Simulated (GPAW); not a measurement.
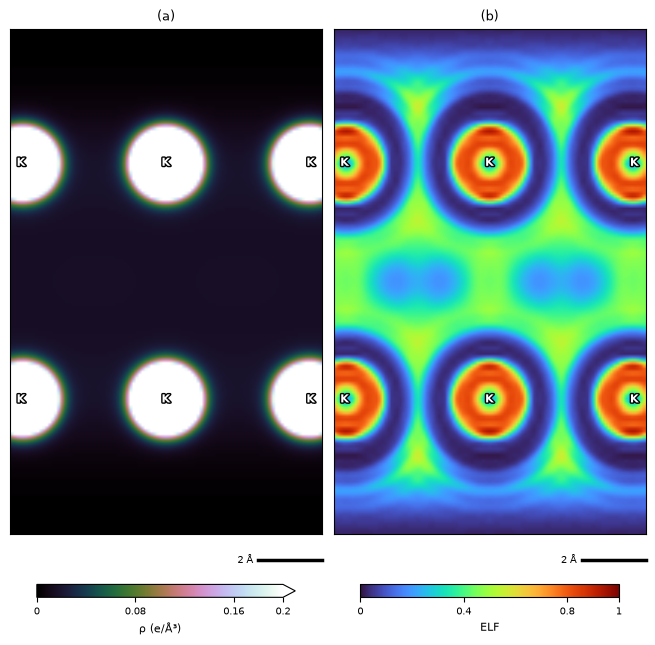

Figure 1: K (slab). (a) valence charge density (pseudo); (b) electron localisation function on the (010) plane of the calculation cell, a cut from vacuum to vacuum.

Theory: GPAW Kohn-Sham DFT of a periodic cell, PBE, GPAW PAW data sets (gpaw-data 1.2.1) in GPAW 26.7.0.

Core electrons are frozen (PAW), and the valence fields are smoothed inside the atomic spheres.

```cif
data_structure
_symmetry_space_group_name_H-M 'P 1'
_symmetry_Int_Tables_number 1
_cell_length_a 4.5345
_cell_length_b 4.5345
_cell_length_c 22.4048
_cell_angle_alpha 90.000
_cell_angle_beta 90.000
_cell_angle_gamma 109.471
_cell_volume 434.34
loop_
_atom_site_label
_atom_site_type_symbol
_atom_site_fract_x
_atom_site_fract_y
_atom_site_fract_z
_atom_site_occupancy
K1 K 0.50000 0.50000 0.33475 1
K2 K 0.00000 0.00000 0.50000 1
K3 K 0.50000 0.50000 0.66525 1
```

### What do the fields say about this system?

The plane passes through K nuclei.
K–K (4.53 Å): the density is about 0.02 e/Å³ at the midpoint; the ELF is about 0.35 at the midpoint (no shared electron pair shows on this line).
The density dies away to nearly zero in the vacuum.
The features right at K lie inside the PAW spheres, where the map follows smoothed inner orbitals and isn't to be read closely.

Timing: the PBE single point behind this (3 atoms in its input) took 56 s on one thread of Intel Xeon Platinum 8259CL (Skylake/Cascade Lake). The host was shared with other jobs, which can slow a run.
